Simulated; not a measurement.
# Infrared spectrum of KBr from first principles

KBr in the cubic space group Pm3̄m; a = 3.833 Å. Zone-centre modes computed with LDA by density-functional perturbation theory on 2 × 2 × 2 wavevectors (a plane-wave cutoff of 980 eV and 6 × 6 × 6 k-points). Each line is drawn with a width of 4 cm⁻¹, chosen for the plot; the lines are those of transverse modes, and the longitudinal ones of polar modes lie higher.

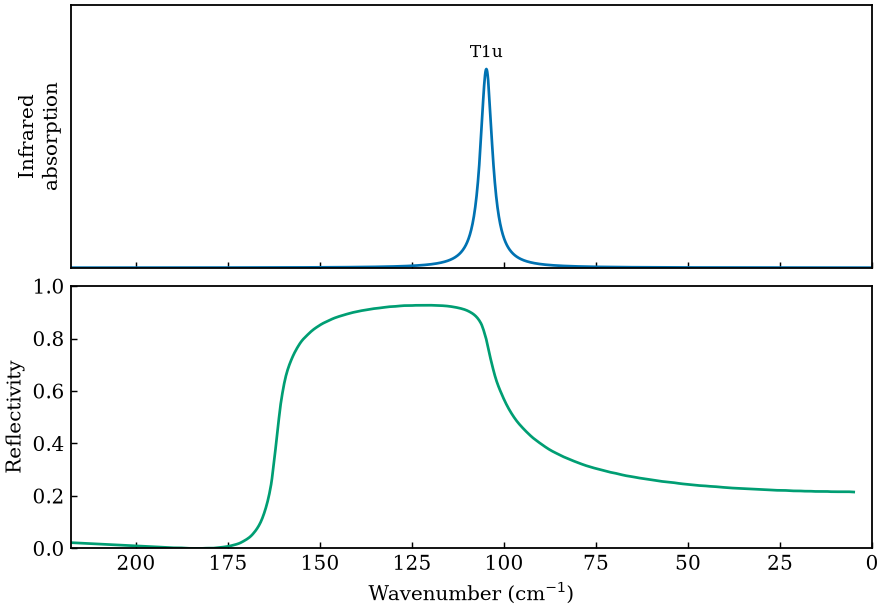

With two atoms in the primitive cell there are 3 optical modes. The two transverse ones lie at 104.8 cm⁻¹; the longitudinal one is lifted by its electric field. The vibrations raise the dielectric constant from 3.13 (electrons alone) to 7.45. By the Lyddane–Sachs–Teller relation the longitudinal partner of the single infrared mode then lies at 162 cm⁻¹. More than 80 % of the light is reflected from about 105 to 155 cm⁻¹: the reststrahlen band. The reflectivity treats each mode as an oscillator whose damping is assumed to be 2 % of its frequency.

KBr normally takes another structure (Fm3̄m).

Run time: 63 s on 2 threads of Intel Xeon Platinum 8488C (Sapphire Rapids), shared host (DFPT phonons, LDA, KBr, 2 atoms, k-mesh 6×6×6, cutoff 979.6 eV, q-mesh 2×2×2).
